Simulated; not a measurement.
# Neighbours in BaHCl, shell by shell

BaHCl, tetragonal, space group P4/nmm (No. 129); a = 4.342 Å and c = 7.066 Å. This is the relaxed structure, by PBEsol.

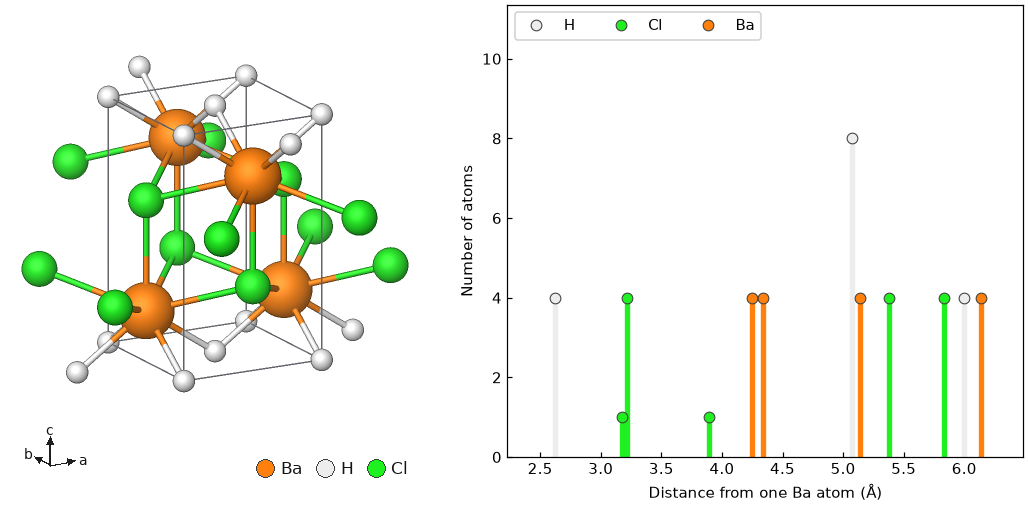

Counting outward from one Ba, the atoms come in shells: 4 H at 2.62 Å, 1 Cl at 3.18 Å, 4 Cl at 3.21 Å and 1 Cl at 3.89 Å. A pair distribution function has its peaks at these distances, each broadened by the atoms' motion. The nearest other Ba atoms lie 4.25 Å away, 1.62 times as far as the first shell.

| distance (Å) | element | atoms |
| --- | --- | --- |
| 2.622 | H | 4 |
| 3.176 | Cl | 1 |
| 3.213 | Cl | 4 |
| 3.890 | Cl | 1 |
| 4.252 | Ba | 4 |
| 4.342 | Ba | 4 |
| 5.072 | H | 8 |
| 5.142 | Ba | 4 |
| 5.379 | Cl | 4 |
| 5.830 | Cl | 4 |
| 6.002 | H | 4 |
| 6.140 | Ba | 4 |

Cost of the run (cell relaxation, PBEsol, BaHCl, 6 atoms, k-mesh 6×6×4, cutoff 420 eV): 16 s of wall time on 3 threads of Intel Xeon at 2.30GHz, shared host.
